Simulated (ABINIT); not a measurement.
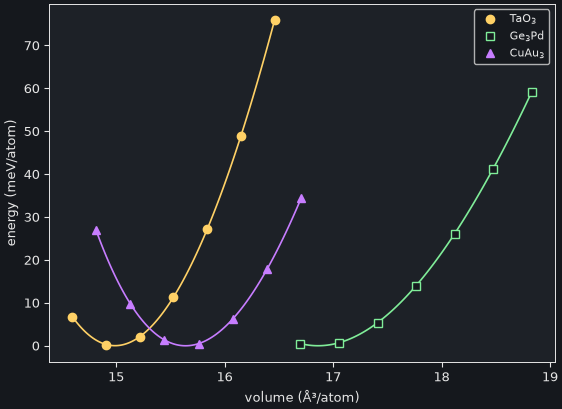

Plotted: energy against volume, with one curve for each compound, for CuAu₃, Ge₃Pd and TaO₃ (all in space group Pm-3m (No. 221)).

Computed with ABINIT 10.8.3: plane-wave DFT, no spin polarisation; energies at scaled volumes of the given cell, shape and fractions fixed, counted from the fit's minimum, third-order Birch-Murnaghan fit. Level: PBEsol.

```tsv
setting	value
k mesh	7×7×7
occupations	Fermi–Dirac
smearing width	0.05 eV
potentials	PseudoDojo NC SR PBEsol v0.4.1 standard
```

Settings that differ: TaO3: wave cutoff 1140 eV; Ge3Pd: wave cutoff 1120 eV; CuAu3: wave cutoff 1250 eV.

Tabulate the plotted points.

TaO₃:
```tsv
volume (Å³/atom)	energy (meV/atom)
14.60	6.72
14.91	0.28
15.22	2.11
15.53	11.34
15.84	27.17
16.15	48.89
16.46	75.91
```

Ge₃Pd:
```tsv
volume (Å³/atom)	energy (meV/atom)
16.70	0.50
17.05	0.70
17.41	5.38
17.77	14.01
18.12	26.12
18.48	41.29
18.83	59.15
```

CuAu₃:
```tsv
volume (Å³/atom)	energy (meV/atom)
14.82	26.89
15.13	9.79
15.45	1.35
15.76	0.50
16.08	6.29
16.39	17.87
16.71	34.48
```

Keep in mind: pressures at fixed basis lie under the slope of the energies; spin-orbit coupling left out, heavy elements (CuAu3).

Run times: 3 timed runs behind this (PBEsol equation of state; inputs of 4 atoms) took 3 to 32 min of wall time each, on 1 to 4 threads or MPI ranks of Arm Neoverse V1. Launch command of the longest: `abinit run.abi > log 2>&1`. The hosts were shared, so the times are rough.
